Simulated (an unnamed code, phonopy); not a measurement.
# How LiBr (Fm-3m) expands on warming, part 3 of 3

How much does LiBr expand with temperature?

What experiment has found for this phase:
- volume expansion coefficient 149.4 1e-6/K and heat capacity C_P per formula unit 48.9 J/mol/K near room temperature (given in “High-Throughput Prediction of Finite-Temperature Properties using the Quasi-Harmonic Approximation”, 2016, arXiv:1603.06924)
- volume expansion coefficient 146.7 1e-6/K near room temperature (given in “Descriptors for thermal expansion in solids”, 2017, arXiv:1701.03966)

unnamed code; DFT PBE, scalar-relativistic, plane waves, PAW (the session's first sound run).

So far. Step 4 (Tight relaxation): The residual pressure is 0.0022 GPa, small enough for phonons. Step 5 (Relaxing at another setting): The residual pressure is -0.0025 GPa, small enough for phonons.

## Step 6: The quasi-harmonic study (continued)

Level of this step: DFT PBE+D3(BJ), scalar-relativistic, plane waves, PAW (unnamed code).

Expansion coefficient against temperature; values in 1e-6/K:

| temperature (K) | volume | principal 1 |
| --- | --- | --- |
| 0 | 0 | 0 |
| 25 | 11.1 | 3.7 |
| 50 | 40.8 | 13.6 |
| 75 | 70.0 | 23.3 |
| 100 | 92.9 | 31.0 |
| 125 | 110 | 36.6 |
| 150 | 123 | 40.9 |
| 175 | 133 | 44.5 |
| 200 | 143 | 47.6 |
| 225 | 152 | 50.5 |
| 250 | 160 | 53.5 |
| 275 | 169 | 56.5 |
| 298 | 178 | 59.5 |
| 300 | 179 | 59.7 |
| 325 | 190 | 63.4 |
| 350 | 203 | 67.7 |
| 375 | 218 | 72.7 |
| 400 | 237 | 79.0 |
| 425 | 261 | 87.1 |
| 450 | 295 | 98.3 |
| 475 | 345 | 115 |
| 500 | 430 | 143 |

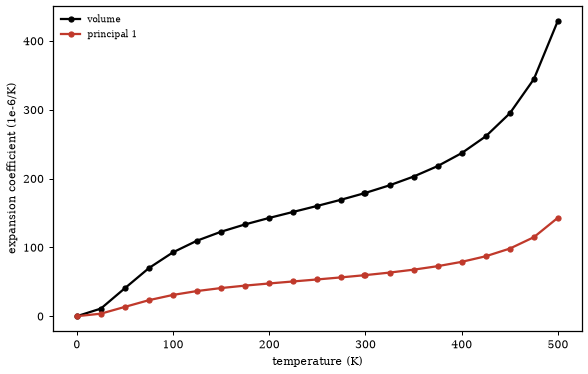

Expansion coefficient against temperature.

At 298 K the volume expansion is 178 × 10⁻⁶/K and B_T is 22.7 GPa. The program raised the cutoff to 487.2 eV by itself: with no cutoff typed, the study takes about 1.16 times the default for its relaxations and scales it with the volume for the phonons.

## Step 7: Quasi-harmonic fit by phonopy

This step: DFT PBE+D3(BJ), scalar-relativistic, plane waves, PAW (phonopy 4.10.0).

This step gave:

- volume expansion coefficient at 300 K: 181.2 1e-6/K
- isothermal bulk modulus at 300 K: 22.42 GPa
- C_P at 300 K: 26.45 J/mol-atom/K
- Grüneisen parameter at 300 K: 2.108

Table of energy (each curve on its own zero) by volume; values in meV/atom:

```
volume (Å³/atom)  static  F at 0 K  F at 300 K  F at 500 K
          19.464       0      2.73        7.73        12.5
          19.758    0.43      2.27        5.81        9.13
          19.867    0.79       2.3         5.3        8.08
          20.278    3.07      3.38        4.22        4.95
          20.697    6.78      5.88        4.39        2.93
          21.125    11.8      9.72        5.69         1.9
          21.562    18.2      14.8        7.99        1.65
```

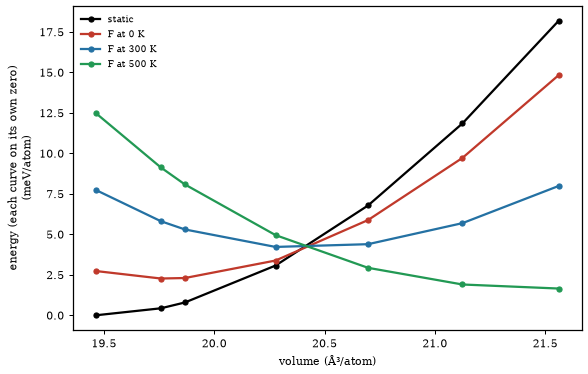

Energy (each curve on its own zero), plotted against volume.

Phonopy-qha, vinet fit of F(V) at each temperature. Qha vinet, by row:

```
T (K)  fitted volume (Å³/atom)  alpha_V (1e-6/K)  B_T (GPa)  C_P (J/mol-atom/K)  Grueneisen
   75                    19.82             68.57      28.81                13.3       1.776
  100                    19.86             91.42      28.33               16.88       1.864
  125                    19.91             108.6      27.77               19.37       1.916
  150                    19.97             121.9      27.15               21.15       1.951
  175                    20.03             132.8      26.48               22.47       1.978
  200                     20.1             142.5      25.76                23.5       2.002
  225                    20.17             151.8         25               24.35       2.026
  250                    20.25               161      24.19               25.09       2.051
  275                    20.34             170.7      23.33               25.78       2.078
  300                    20.43             181.2      22.42               26.45       2.108
  325                    20.52             192.9      21.46               27.13        2.14
  350                    20.62             206.3      20.44               27.85       2.177
  375                    20.73             221.8      19.37               28.65       2.218
  400                    20.85             240.2      18.23               29.57       2.264
  425                    20.98             262.5      17.03               30.66       2.317
  450                    21.13               290      15.75                  32       2.377
  475                    21.29             324.8       14.4               33.71       2.446
```

Table of volume expansion coefficient by temperature; values in 1e-6/K:

| temperature (K) | phonopy-qha, Vinet | unnamed code's own study |
| --- | --- | --- |
| 75 | 68.6 | 70.0 |
| 100 | 91.4 | 92.9 |
| 125 | 109 | 110 |
| 150 | 122 | 123 |
| 175 | 133 | 133 |
| 200 | 143 | 143 |
| 225 | 152 | 152 |
| 250 | 161 | 160 |
| 275 | 171 | 169 |
| 300 | 181 | 179 |
| 325 | 193 | 190 |
| 350 | 206 | 203 |
| 375 | 222 | 218 |
| 400 | 240 | 237 |
| 425 | 262 | 261 |
| 450 | 290 | 295 |
| 475 | 325 | 345 |

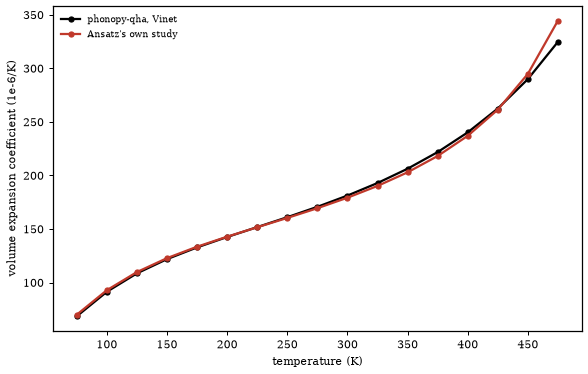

Volume expansion coefficient against temperature.

The fit gives a volume expansion of 181 × 10⁻⁶/K at 300 K, against 178 at 298 K from the study itself, whose static fit uses more cells.

## Step 8: What came out

| Quantity | Value |
| --- | --- |
| settings of these figures | PBE+D3(BJ), 487.2 eV, k 8×8×8, q 4×4×4 |
| volume expansion coefficient at 298 K | 178.5 1e-6/K |
| C_P at 298 K | 26.35 J/mol-atom/K |
| entropy at 298 K | 37.30 J/mol-atom/K |
| isothermal bulk modulus at 298 K | 22.71 GPa |
| Grüneisen parameter at 298 K | 2.103 |
| volume at 298 K | 20.42 Å³/atom |
| principal linear expansion coefficients at 298 K | 59.49, 59.49, 59.49 1e-6/K |

What this shows: Near room temperature LiBr expands by 178 × 10⁻⁶/K in volume by PBE+D3(BJ), with C_P = 26.4 J/(mol K) per mole of atoms and B_T = 22.7 GPa. Between 298.15 and 500 K the bulk modulus falls by 51 % and the Grüneisen parameter grows; in this range the quasi-harmonic approximation, which lacks anharmonicity at fixed volume, tends to overshoot. C_P at room temperature is 106 % of the classical 3R an atom; C_V is 95 %, and the rest is expansion work. A measured volume expansion coefficient near room temperature is 149.4 1e-6/K (arXiv:1603.06924); the calculated 178 1e-6/K differs by +19 %. A measured heat capacity per formula unit near room temperature is 48.9 J/mol/K (arXiv:1603.06924); the calculated 52.7 J/mol/K differs by +8 %. The dispersion term is taken with its C6 weights frozen at the crystal at rest, in the force constants and, in the expansion study, in the energies too. The cell of these runs is 6 % smaller in volume than the database cell; frequencies and all that rests on them shift with it.

Measured cost of this study's runs, whether or not they are used above (unnamed code, LiBr, 2 atoms), on shared hosts:

| run | level | k-mesh | cutoff | q-mesh | hardware | wall time |
| --- | --- | --- | --- | --- | --- | --- |
| SCF | PBE | 6×6×6 | 420 eV | – | 4 threads of Arm Neoverse V2 | 0.26 s |
| cell relaxation | PBE | 8×8×8 | 420 eV | – | 4 threads of Arm Neoverse V2 | 0.98 s |
| cell relaxation | PBE | 8×8×8 | 420 eV | – | 4 threads of Intel Xeon Platinum 8375C at 2.90GHz (Ice Lake) | 0.58 s |
| cell relaxation | PBE+D3(BJ) | 8×8×8 | 420 eV | – | 4 threads of Intel Xeon Platinum 8375C at 2.90GHz (Ice Lake) | 0.98 s |
| DFPT phonons and thermal expansion | PBE+D3(BJ) | 8×8×8 | 487.2 eV | 4×4×4 | 4 threads of Intel Xeon Platinum 8375C at 2.90GHz (Ice Lake) | 4.5 min |

[Logs are printed without paths, hosts, clocks, repeated set-up lines and the standing remarks that a program may print on its own settings, such as how far it seeks lower states.]

[Hosts, paths, dates, database ids (printed as entryN), source tags and the programs' standing remarks are cut or masked in the printed files.]

[A step with changed settings may run another functional than the one named; its input shows which.]
